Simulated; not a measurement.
## Sn: a failed or faulty run and its cure

System: Sn (P-1, 4 atoms in the cell).
Method of the first run: DFT, PBE, plane waves, PAW, Ueff = 30 eV on Sn f.

The structure derives from an entry of the Crystallography Open Database. Text and figures count atoms from 1; the logs count them from 0 in places.

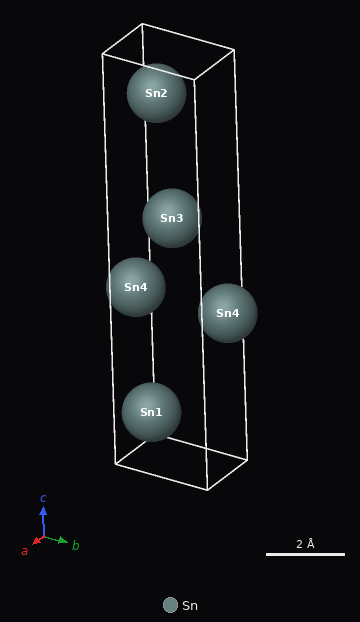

Fig. 1: The structure as given in the input (spheres-only view of the cell of the calculation, set on other vectors, seen slightly off an axis; atoms are numbered from 1 in the order of the input).

**Input, the first run**
```yaml
crystal:
  lattice:
    - [-1.7405406939, 1.7405406939, -2.3093247896]
    - [-1.7405406939, -1.7405406939, 2.3093247896]
    - [-0.870270347, 10.1531540478, 5.003537044]
  atoms:
    - { symbol: Sn, position: [-0.1458333333, -0.2916666667, 0.875] }
    - { symbol: Sn, position: [0.2291666667, 0.7083333333, 0.125] }
    - { symbol: Sn, position: [0.4375, 0.375, 0.375] }
    - { symbol: Sn, position: [0.6458333333, 0.0416666667, 0.625] }
basis:
  ecutwfc: 420
kpoints:
  mp_grid: { grid: [15, 15, 4] }
hamiltonian:
  xc: pbe
  hubbard: { sites: [{ species: Sn, l: f, u_eff: 30.0 }] }
scf:
  occupations: { method: gaussian, width: 0.15 }
  max_iter: 80
output:
  forces: true
  eigenvalues: true
  stress: true
```

Command:
```bash
dft run input.yaml --threads 2 --pin off --max-ram 4096MiB --backend cpu --events-out ev --progress --plain --runs-dir out
```

Hardware: 2 threads of Arm Neoverse N1, 24 GiB of memory available, shared host.

**Output (the first run)**
```
Error: inconsistent input (hamiltonian.hubbard.sites[].l, hamiltonian.hubbard.sites[].shell): the file of Sn doesn't list 4f, and it can't be added: PBE doesn't bind the shell 4f of the free atom, whose level lies at +1.05 eV. Type an atom or ion with it (hamiltonian.pseudopotentials.projection_atoms), take another file or name another shell
```

Question: What should be changed in this input?

Answer: The input was spoiled on purpose: a U on a shell that isn't there (`hamiltonian.hubbard`). The program refused the input: “inconsistent input (hamiltonian.hubbard.sites[].l, hamiltonian.hubbard.sites[].shell): the file of Sn doesn't list 4f, and it can't be added: PBE doesn't bind the shell 4f of the free atom, whose level lies at +1.05 eV …”

A run of the same system that converges differs from this input as follows (lines with − go, lines with + come):
```diff
-  hubbard: { sites: [{ species: Sn, l: f, u_eff: 30.0 }] }
-  max_iter: 80
```

**Output, shortened to warnings, some set-up lines, iterations and results (the second run)**
```
Basis set: ecut = 420 eV, 2181 PW (Γ), exchange–correlation on 48×48×160 points (8 copies of the dense FFT grid, shifted against one another)
Symmetry: 2 space group operations
k-points: 451 of 900
Initial density: superposition of atomic densities (neutral atoms: chi_scale 0, normalization atom), corrected by the library's trained network
[...]
SCF iter   1: F=—  HF=-24096.598902 eV  |F-HF|=—  |Δ(HF+E_count)|=         —  Δρ=7.91e-4  dr2=7.47e-4  ethr=1.77e-3  ⟨swp⟩=7.3  Hψ=65633  notcnv=0
SCF iter   2: F=—  HF=-24096.595914 eV  |F-HF|=—  |Δ(HF+E_count)|=   2.99e-3  Δρ=6.00e-4  dr2=3.23e-4  ethr=1.33e-6  ⟨swp⟩=2.6  Hψ=32062  notcnv=0
SCF iter   3: F=—  HF=-24096.595959 eV  |F-HF|=—  |Δ(HF+E_count)|=   4.52e-5  Δρ=3.24e-4  dr2=1.22e-4  ethr=5.77e-7  ⟨swp⟩=1.0  Hψ=14899  notcnv=0
SCF iter   4: F=—  HF=-24096.595980 eV  |F-HF|=—  |Δ(HF+E_count)|=   2.14e-5  Δρ=1.03e-4  dr2=9.26e-6  ethr=2.18e-7  ⟨swp⟩=2.3  Hψ=21222  notcnv=0
SCF iter   5: F=—  HF=-24096.595977 eV  |F-HF|=—  |Δ(HF+E_count)|=   3.06e-6  Δρ=1.94e-5  dr2=4.75e-7  ethr=1.65e-8  ⟨swp⟩=2.0  Hψ=27471  notcnv=0
SCF iter   6: F=-24096.595977 eV  HF=-24096.595977 eV  |F-HF|=1.32e-8  |Δ(HF+E_count)|=   2.75e-8  Δρ=4.84e-6  dr2=3.35e-8  ethr=1.79e-10  ⟨swp⟩=8.0  Hψ=73447  notcnv=0
SCF 1 converged in 6 iterations: F = -24096.595977 eV  dr2 = 3.35e-8
SCF converged after 6 iterations
Free energy (F): -24096.595977 eV
Harris-Foulkes:  -24096.595977 eV  (|F-HF|=1.32e-8)
Internal energy: -24096.571552 eV  (E = F + TS)
E sigma→0 (E₀):  -24096.583765 eV
Entropy (-TS):   -0.024425 eV (-6.106 meV/atom)
Fermi energy:    10.506653 eV
--- Per-component energies (eV) ---
  E_band       = -345.513380
  E_kinetic    = 742.576415
  E_local      = -3381.296809  (includes V_loc(G=0)·N_el)
  E_nonlocal   = -131.057440
  E_hartree    = 2109.321137
  E_xc         = -1531.351012
  E_vxc        = -384.825773  (∫ρ·V_xc dr)
  E_paw        = -16538.117263  (= ΣΔE_a)
  E_vpaw       = -1409.549031  (= ΣTr[D̂ρ^β])
  E_aug_tail   = -0.000002  (compensation charges beyond the density's cutoff)
  E_ewald      = -5366.646578
  E_smearing   = -0.024425  (= −TS)
  E_closure    = -0.000000  (closes the sum)
  Σ components = -24096.595977   (vs F -24096.595977, Δ=0.00e0)
--- Forces (eV/Å), atoms counted from 1 ---
  atom   1  Sn    -0.02677580    -0.09444359    -0.09569766
  atom   2  Sn     0.02677580     0.09444359     0.09569766
  atom   3  Sn    -0.01196091     0.01099856     0.01503717
  atom   4  Sn     0.01196091    -0.01099856    -0.01503717
  max |Σ_I F_I| component: 0.00e0 eV/Å
--- Stress (GPa, compression-positive) ---
       -0.389293      -0.106695       0.321629
       -0.106695       0.237739       0.191417
        0.321629       0.191417       0.451517
  P = ⅓ Tr σ = 0.1000 GPa (1.000 kbar)
```

**The two runs side by side**

| quantity | the first run | the second run |
| --- | --- | --- |
| outcome | refused | converged |
| free energy per atom (eV) | – | −6024.1490 |
| gap on the mesh (eV) | – | 0.00 |
| pressure (GPa) | – | 0.10 |
| volume per atom (Å³) | – | 27.98 |
| largest force (eV/Å) | – | 0.137 |
| SCF iterations | – | 6 |
| irreducible k-points | – | 451 |
| plane waves at Γ | – | 2181 |
